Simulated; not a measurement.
# Ga_Ca in CaO (Fm-3m): charge-transition levels and formation energies

Aim: at which Fermi levels does Ga_Ca in CaO (Fm-3m) change its charge? The model is a cell of 54 host atoms with 1 Ca taken out and 1 Ga put in.

Program: an electronic-structure code. Level of theory: place-levels on r2SCAN runs: charge-transition levels and formation energies with image-charge correction and potential alignment at the atomic sites; PAW set soft_1. Results are calculated unless marked as measured.

**1. Set-up**

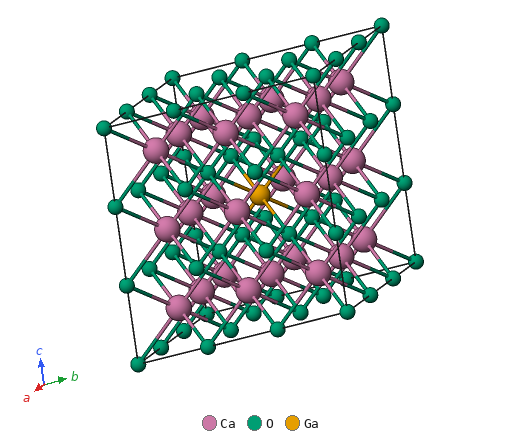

The starting structure, seen slightly off an axis (calcium pink, oxygen teal, gallium orange). Bonds to atoms that aren't drawn are left out. Some periodic images of atoms are drawn too.

The cell holds 54 atoms: 26 Ca, 27 O and 1 Ga. Cell: a = 10.173 Å, b = 10.173 Å, c = 10.173 Å, α = 60.0°, β = 60.0°, γ = 60.0°. It derives from CaO (space group Fm-3m). Nearest the centre at fractional (0.667, 0.667, 0.333): Ga51 at 0.00 Å, O28 at 2.40 Å, O44 at 2.40 Å, O32 at 2.40 Å, O34 at 2.40 Å, O46 at 2.40 Å, O50 at 2.40 Å, Ca21 at 3.39 Å.

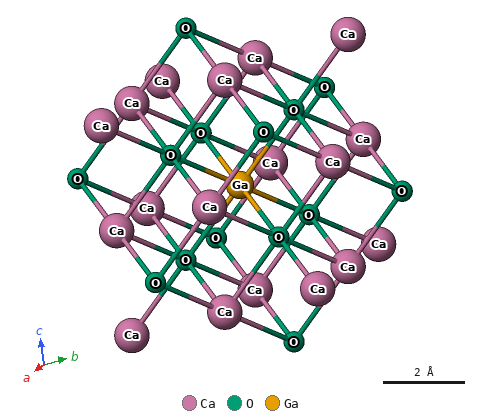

The atoms within 5 Å of the centre.

Coordinates:

```xyz
54
Lattice="0.0000 7.1931 7.1931 7.1931 0.0000 7.1931 7.1931 7.1931 0.0000" Properties=species:S:1:pos:R:3 pbc="T T T"
Ca    0.0000    0.0000    0.0000
O     2.3977    2.3977    2.3977
Ca    2.3977    2.3977    0.0000
O     4.7954    4.7954    2.3977
Ca    4.7954    4.7954    0.0000
O     7.1931    7.1931    2.3977
Ca    2.3977    0.0000    2.3977
O     4.7954    2.3977    4.7954
Ca    4.7954    2.3977    2.3977
O     7.1931    4.7954    4.7954
Ca    7.1931    4.7954    2.3977
O     9.5908    7.1931    4.7954
Ca    4.7954    0.0000    4.7954
O     7.1931    2.3977    7.1931
Ca    7.1931    2.3977    4.7954
O     9.5908    4.7954    7.1931
Ca    9.5908    4.7954    4.7954
O    11.9885    7.1931    7.1931
Ca    0.0000    2.3977    2.3977
O     2.3977    4.7954    4.7954
Ca    2.3977    4.7954    2.3977
O     4.7954    7.1931    4.7954
Ca    4.7954    7.1931    2.3977
O     7.1931    9.5908    4.7954
Ca    2.3977    2.3977    4.7954
O     4.7954    4.7954    7.1931
Ca    4.7954    4.7954    4.7954
O     7.1931    7.1931    7.1931
Ca    7.1931    7.1931    4.7954
O     9.5908    9.5908    7.1931
Ca    4.7954    2.3977    7.1931
O     7.1931    4.7954    9.5908
Ca    7.1931    4.7954    7.1931
O     9.5908    7.1931    9.5908
Ca    9.5908    7.1931    7.1931
O    11.9885    9.5908    9.5908
Ca    0.0000    4.7954    4.7954
O     2.3977    7.1931    7.1931
Ca    2.3977    7.1931    4.7954
O     4.7954    9.5908    7.1931
Ca    4.7954    9.5908    4.7954
O     7.1931   11.9885    7.1931
Ca    2.3977    4.7954    7.1931
O     4.7954    7.1931    9.5908
Ca    4.7954    7.1931    7.1931
O     7.1931    9.5908    9.5908
Ca    7.1931    9.5908    7.1931
O     9.5908   11.9885    9.5908
Ca    4.7954    4.7954    9.5908
O     7.1931    7.1931   11.9885
Ga    7.1931    7.1931    9.5908
O     9.5908    9.5908   11.9885
Ca    9.5908    9.5908    9.5908
O    11.9885   11.9885   11.9885
```

The host's dielectric constants go in as inputs: 3.85 for the electrons alone, 16.67 with the ions, computed on the host (DFPT, PBEsol, on the r2SCAN cell), and a cell off the functional's own equilibrium shifts the ionic part.

The cell's shortest repeat is 10.2 Å.

**2. What was run first**

Levels follow from differences of total energies between charge states, each relaxed by itself.

Random displacements of about 0.05 Å break the site symmetry at the start, so that the relaxation can reach a distorted minimum if there is one. Forces are taken at one point at (¼, ¼, ¼). The cell holds 1 electron more than the neutral one, with a uniform background that keeps it neutral on the whole.

The sampling was tested on the host first: at the k-points planned (1x1x1 shifted 0.25 0.25 0.25) its energy lies 0.005 eV an atom from the dense-mesh value, under the bound of 0.02 eV set for this test; that bounds the host's error, not the defect's.

One state's input; the others differ in charge, spin, start and seed, and in occupations where the table says so.

Input file qm1.relax/input.yaml:

```yaml
crystal:
  lattice:
    - [0.0, 2.39769239, 2.39769239]
    - [2.39769239, 0.0, 2.39769239]
    - [2.39769239, 2.39769239, 0.0]
  atoms:
    - { symbol: Ca, position: [0.0, 0.0, 0.0] }
    - { symbol: O, position: [0.5, 0.5, 0.5] }
  supercell: [3, 3, 3]
  defects: [{ substitution: { at: 50, symbol: Ga } }]
total_charge: -1
basis:
  ecutwfc: 500
  xc_grid: 2
hamiltonian:
  xc: r2scan
  pseudopotentials: { kind: paw, paw: { folder: soft_1 } }
kpoints:
  mp_grid: { grid: [1, 1, 1], shift: [0.25, 0.25, 0.25] }
scf:
  occupations: { method: fixed }
  max_iter: 100
output:
  forces: true
  charged_corrections: { epsilon: 3.85, static_epsilon: 16.67 }
relax:
  f_tol: 0.02
  max_steps: 80
  random_displacement: { amplitude: 0.05, seed: 5014 }
checkpoint:
  write: "../qm1.relax.run"
  compress: false
  write_wavefunctions: true
  write_every: 100000
```

On the command line:

```bash
$ dft run input.yaml --threads 4 --pin off --max-ram 7536MiB --backend cpu --events-out ev --progress --plain --runs-dir out
```

The relaxed structure is kept and the sampling changed to a 2×2×2 shifted mesh.

The run of this state that the levels use, under r2SCAN:

Input file qm1.point/input.yaml:

```yaml
crystal:
  checkpoint: "../qm1.relax.run"
  host: checkpoint
total_charge: -1
basis:
  ecutwfc: 500
  xc_grid: 2
hamiltonian:
  xc: r2scan
  pseudopotentials: { kind: paw, paw: { folder: soft_1 } }
kpoints:
  mp_grid: { grid: [2, 2, 2], shift: [0.5, 0.5, 0.5] }
scf:
  occupations: { method: fermi_dirac, width: 0.01 }
  max_iter: 100
output:
  forces: true
  eigenvalues: true
  charged_corrections:
    epsilon: 3.85
    static_epsilon: 16.67
    defect_position: [0.666667, 0.666667, 0.333333]
  eigenstates: { localisation: true }
  populations: true
  band_densities: [{ bands: [v1, v1] }, { bands: [c1, c1] }]
  write_density: true
  write_potential: true
  volumetric_format: npy
checkpoint:
  read: "../qm1.relax.run"
  write: "../qm1.point.run"
  compress: false
  write_wavefunctions: false
  write_every: 100000
```

Relaxations under r2SCAN at one point at (¼, ¼, ¼); times on 4 threads of Arm Neoverse V1, shared host:

| charge | moment (μB) | occupations | outcome | steps | largest displacement against the far atoms (Å) | time |
| --- | --- | --- | --- | --- | --- | --- |
| −1 | 0 | fixed | converged | 5 | 0.16 | 91 s |
| 0 | 1 | fixed | converged | 10 | 0.41 | 5.9 min |
| +1 | 0 | fixed | converged | 4 | 0.24 | 77 s |

Single points under r2SCAN at a 2×2×2 shifted mesh; times on 4 threads of Arm Neoverse V1, shared host:

| charge | moment (μB) | occupations | outcome | time |
| --- | --- | --- | --- | --- |
| −1 | 0 | fermi-dirac | converged | 1.7 min |
| 0 | 1 | fermi-dirac | converged | 2.9 min |
| +1 | 0 | fermi-dirac | converged | 1.7 min |

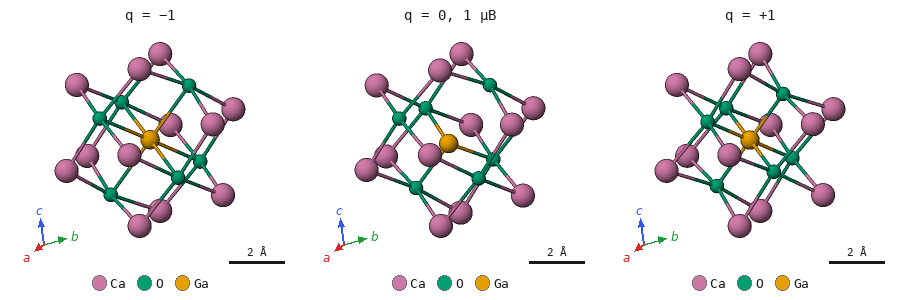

The structures near the centre after relaxation with r2SCAN, by charge.

Distances (Å) from Ga51 to the nearest atoms after relaxation with r2SCAN:

| charge | moment (μB) | 1. | 2. | 3. | 4. | 5. | 6. |
| --- | --- | --- | --- | --- | --- | --- | --- |
| −1 | 0 | O 2.53 | O 2.55 | O 2.55 | O 2.55 | O 2.56 | O 2.57 |
| 0 | 1 | O 2.04 | O 2.04 | O 2.05 | O 2.82 | O 2.82 | O 2.82 |
| +1 | 0 | O 2.16 | O 2.16 | O 2.16 | O 2.16 | O 2.16 | O 2.16 |

**3. Levels against the band edges, r2SCAN**

A charged cell interacts with its images and the background, and its potential has another zero than the host's. place-levels removes the first by a point-charge model, screened by the static dielectric constant since the ions have relaxed around the charge, and the second by comparing potentials at atoms far from the defect.

The host is a run of the defect-free crystal in the same cutoffs, grids and k-points, so that basis and sampling errors cancel in part in the differences. The host is run in a cell of 2 atoms on a matching mesh. Its band edges are searched through the zone by a band path, so the gap is smaller than, or equal to, that on the mesh. Chemical potentials are energies per atom of Ca (fcc) and Ga (alpha-Ga (Cmce)), run with the same functional and cutoff.

Input file levels.point.yaml:

```yaml
host:
  run: host.point.run
states: [qm1.point.run, q0_M1.point.run, qp1.point.run]
geometry_from:
  qm1.point.run: qm1.relax.run
  q0_M1.point.run: q0_M1.relax.run
  qp1.point.run: qp1.relax.run
chemical_potentials:
  Ca:
    energy: -1821.671293
    dataset: <sha256 of the dataset>
  Ga:
    energy: -3790.270342
    dataset: <sha256 of the dataset>
epsilon: 3.85
static_epsilon: 16.67
vertical:
  - { from: qm1.point.run, to: qm1.point_neutral.run }
  - { from: qp1.point.run, to: qp1.point_neutral.run }
```

On the command line:

```bash
$ dft place-levels levels.point.yaml -- --threads 4 --pin off --max-ram 7536MiB
```

Numbers of over 12 decimals in the logs are rounded to 6 here.

What it wrote:

```text
[... repeated set-up lines and file paths are left out, and long positions are rounded to six places ...]
(+1/0) 3.149 eV above the valence edge, 1.048 eV under the conduction edge; not on the lower envelope
(0/-1) 2.883 eV above the valence edge, 1.314 eV under the conduction edge; not on the lower envelope
(+1/-1) 3.016 eV above the valence edge, 1.181 eV under the conduction edge: charges between them are lowest nowhere
formation energy of charge +1: +1.758 eV with the Fermi level at the valence edge
formation energy of charge 0: +4.907 eV with the Fermi level at the valence edge
formation energy of charge -1: +7.790 eV with the Fermi level at the valence edge
vertical -1 to 0: no energy, since no alignment is typed
  the change from vertical[0].from (qm1.point.run) to vertical[0].to (qm1.point_neutral.run): by its potential at epsilon 3.85 it stands at 0.666 0.666 0.334, with an rms radius of about 2.4 Å (1.4 1.4 1.4 Å across the planes of the cell's vectors); [...]
vertical +1 to 0: no energy, since no alignment is typed
  the change from vertical[1].from (qp1.point.run) to vertical[1].to (qp1.point_neutral.run): by its potential at epsilon 3.85 it stands at 0.666 0.668 0.333, with an rms radius of about 5.8 Å (3.4 3.4 3.4 Å across the planes of the cell's vectors); [...]
  edges by r2scan, gap 4.197 eV; the host is sampled to repeats of 20.35 Å
  the defect's cells are sampled to repeats of 20.35 Å, like sampling
  charge +1: -66614.8090 eV with its correction of +0.078 eV, at epsilon 16.67, aligned at sites: -0.0592 eV, mean over 21 atomic sites at or beyond 5.09 Å from the defect at [0.6667, 0.6667, 0.3333], with +0.000000 for the charge's moments and without [...]
  charge 0: +0.000 eV for its dipole among its images, +0.073 omitted
  charge -1: -66593.9035 eV with its correction of +0.192 eV, at epsilon 16.67, aligned at sites: -0.0539 eV, mean over 21 atomic sites at or beyond 5.09 Å from the defect at [0.6667, 0.6667, 0.3333], with +0.000000 for the charge's moments and without [...]
  of states[2] (qp1.point.run): it parts from the run at its places by a charge that spreads by about 3.4 Å along one vector (1.4 Å or more is wide), by its potential at epsilon 3.85, taken for that of held ions (one typed too small widens it), where the cell [...]
  of states[1] (q0_M1.point.run): its alignment with the host at atomic sites is doubtful: the cell is too small to show whether the defect's potential has decayed: take a larger one; [...]
  of states[0] (qm1.point.run): its alignment with the host at atomic sites is doubtful: the cell is too small to show whether the defect's potential has decayed: take a larger one
  of vertical[0].to (qm1.point_neutral.run): stability_check_not_made
  of vertical[1].from (qp1.point.run): it parts from the run at its places by a charge that spreads by about 3.4 Å along one vector (1.4 Å or more is wide), by its potential at epsilon 3.85, taken for that of held ions (one typed too small widens it), where [...]
  of vertical[1].to (qp1.point_neutral.run): stability_check_not_made
```

Elapsed: 0.29 s, on 4 threads of Arm Neoverse V1, shared host.

Levels between the charges placed, in eV above the valence top:

|  | gap (eV) | (+1/0) | (0/−1) |
| --- | --- | --- | --- |
| r2SCAN | 4.20 | 3.15 | 2.88 |

Corrections by state:

| charge | moment (μB) | image terms and alignment (eV) | band filling (eV) | ε used | over the lowest of its charge, as the program ranks them, band filling apart (eV) |
| --- | --- | --- | --- | --- | --- |
| +1 | 0.0 | 0.078 | - | 16.67 | 0.000 |
| 0 | 1.0 | 0.000 | - | - | 0.000 |
| −1 | 0.0 | 0.192 | - | 16.67 | 0.000 |

The charged structures listed were also run neutral, and place-levels reads from each pair, by the potential or the spins, how wide the charge is by which they differ; that can be the carrier of either run.

| charge | rms radius (Å) | spread where it is widest against the cell (Å) | wide from (Å) | reading |
| --- | --- | --- | --- | --- |
| +1 | 5.8 | 3.35 | 1.44 | wide |
| −1 | 2.4 | 1.37 | 1.44 | narrow |

The neutral runs of these pairs need not share the spin of the lowest neutral state, and very wide values only mean spread over the cell.

From the program's caveats on the states, each cut to its opening words:

- charge +1: it parts from the run at its places by a charge that spreads by about 3.4 Å along one vector (1.4 Å or more is wide), by its potential at epsilon 3.85, taken [...]
- charge +1, 0 (1 μB), −1: its alignment with the host at atomic sites is doubtful: the cell is too small to show whether the defect's potential has decayed: take a larger one
- charge 0 (1 μB): the far atoms show a dipole or second moment of the defect's charge, for which the correction takes or leaves out 0.073 eV: further moments aren't read, and [...]
- charge 0 (1 μB): flagged: stability check not made

Chemical potentials of the elements' reference phases, run alike. Formation energy by charge state (elemental references; gap 4.20 eV):

| charge | at valence top (eV) | at conduction bottom (eV) | correction included (eV) |
| --- | --- | --- | --- |
| +1 | 1.76 | 5.96 | 0.08 |
| 0 | 4.91 | 4.91 | 0.00 |
| −1 | 7.79 | 3.59 | 0.19 |

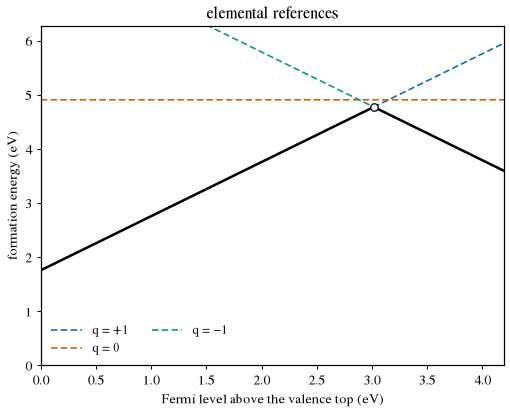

Formation energy against Fermi level; the thick line follows the lowest charge state and circles mark the transition levels.

**4. Effect of the sampling**

The relaxations' own energies give the levels at their sampling, for comparison.

Input file levels.relax_mesh.yaml:

```yaml
host:
  run: host.relax.run
states: [qm1.relax.run, q0_M1.relax.run, qp1.relax.run]
chemical_potentials:
  Ca:
    energy: -1821.671293
    dataset: <sha256 of the dataset>
  Ga:
    energy: -3790.270342
    dataset: <sha256 of the dataset>
```

On the command line:

```bash
$ dft place-levels levels.relax_mesh.yaml -- --threads 4 --pin off --max-ram 7536MiB
```

What it wrote:

```text
[...]
formation energy of charge +1: +1.770 eV with the Fermi level at the valence edge
formation energy of charge 0: +4.878 eV with the Fermi level at the valence edge
formation energy of charge -1: +7.737 eV with the Fermi level at the valence edge
  edges by r2scan, gap 4.183 eV; the host is sampled to repeats of 10.17 Å
[... the lines on each state left out ...]
```

Elapsed: 0.09 s, on 4 threads.

Levels between neighbouring charges, in eV above the valence top:

|  | gap (eV) | (+1/0) | (0/−1) |
| --- | --- | --- | --- |
| one point at (¼, ¼, ¼) | 4.18 | 3.11 | 2.86 |
| a 2×2×2 shifted mesh | 4.20 | 3.15 | 2.88 |

Going from one point at (¼, ¼, ¼) to a 2×2×2 shifted mesh moves the levels that carry no band-filling term by up to 0.04 eV and formation energies against the elements by up to 0.05 eV.

**5. Results**

```json
{
 "gap of the host": "4.20 eV (r2SCAN)",
 "level (plus 1/0)": "3.15 eV above the valence top, not a change between lowest states",
 "level (0/minus 1)": "2.88 eV above the valence top, not a change between lowest states",
 "level (plus 1/minus 1)": "3.02 eV above the valence top",
 "lowest of the charges placed, just above the valence top (0.02 eV)": "+1",
 "lowest of the charges placed, just below the conduction bottom (0.02 eV)": "−1",
 "lowest formation energy at mid-gap of the charges run, elemental references": "3.86 eV"
}
```

What this shows: Of the charges placed (−1, 0 and +1), the lowest changes at 3.02 eV (+1/−1) above the valence top, in a gap of 4.20 eV. (+1/−1) passes over charge 0, which lies 0.13 eV above the two there; a lower structure or spin state of it, if missed, would change that. Charges above +1 and below −1 were not placed, so these runs say nothing of levels that involve them. States placed: +1 at 0 μB; 0 at 1 μB; −1 at 0 μB. Other spin states or structures, where not listed, weren't placed. Ga is taken at its element; compounds, which aren't counted here, bound the chemical potentials and would shift these formation energies. Going from one point at (¼, ¼, ¼) to a 2×2×2 shifted mesh moves the levels that carry no band-filling term by up to 0.04 eV and formation energies against the elements by up to 0.05 eV. The program doubts the alignment of potentials for at least one state, a sign that the cell is small. What this leaves open: r2SCAN makes the gap too small and tends to spread out bound carriers; where a gas molecule sets a chemical potential or the host's formation energy, its binding is uncorrected.

[Logs are printed without paths, hosts, clocks, repeated set-up lines and the standing remarks that a program may print on its own settings, such as how far it seeks lower states.]

[Hosts, paths, dates, database ids (printed as entryN), source tags and the programs' standing remarks are cut or masked in the printed files.]

[Where a table of states has a column of steps, it counts the stored structures, which are thinned; the runs took as many ionic steps or more.]

[A defect's name tells the site on which it was built; relaxed atoms can leave that site.]

[For some hosts the program warned that the k-mesh of the response run may be too coarse for force constants and the static dielectric constant; such warnings are not shown here.]
